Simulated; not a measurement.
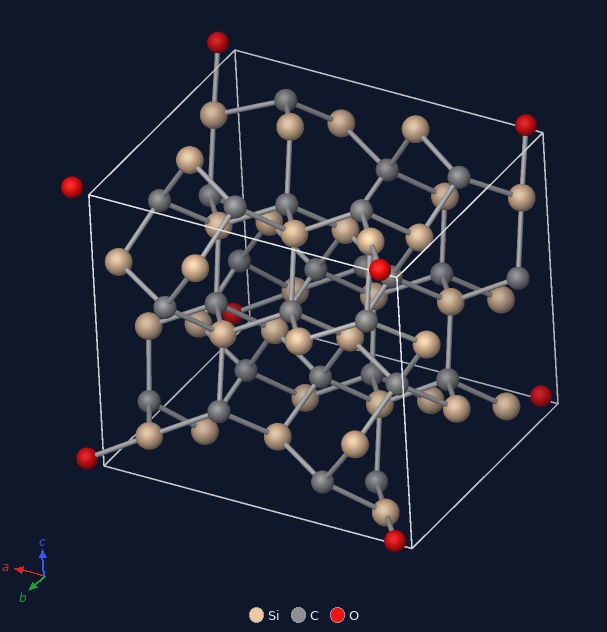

Drawn in the ball-and-stick manner and seen from a general direction. Lines trace the edges of the simulation cell. Some atoms of the next cells are drawn as well. Cell: a = 7.999 Å, b = 7.999 Å, c = 7.999 Å, α = 84.05°, β = 84.05°, γ = 84.05°.

- Chemical formula Si$_{24}$C$_{24}$O.
- The atoms follow space group R3 (No. 146); the Bravais lattice is rhombohedral (trigonal R).
- Content of the cell: 24 Si, 24 C, 1 O (Z = 1).
- Each C atom is coordinated by four Si in a distorted tetrahedral arrangement at about 1.8 to 2.0 Å. About every O there are three Si in a trigonal pyramidal arrangement at about 1.8 Å.
- Coordination numbers (contacts within bonding distance): Si 4 to 5 (mean 4.1).
- The bonds build a three-dimensional framework.

Its origin is a structure listed in the Materials Project, repeated into a supercell with a point defect put in. The atoms were relaxed in a fixed cell with DFT PBE, scalar-relativistic, plane waves, PAW.

Time and hardware: the PBE relaxation behind this (49 atoms in its input) needed 43 s of wall time on 4 threads of Arm Neoverse N1, with a peak memory of 0.76 GiB. The host was shared, so the time is rough. The program was a development build.
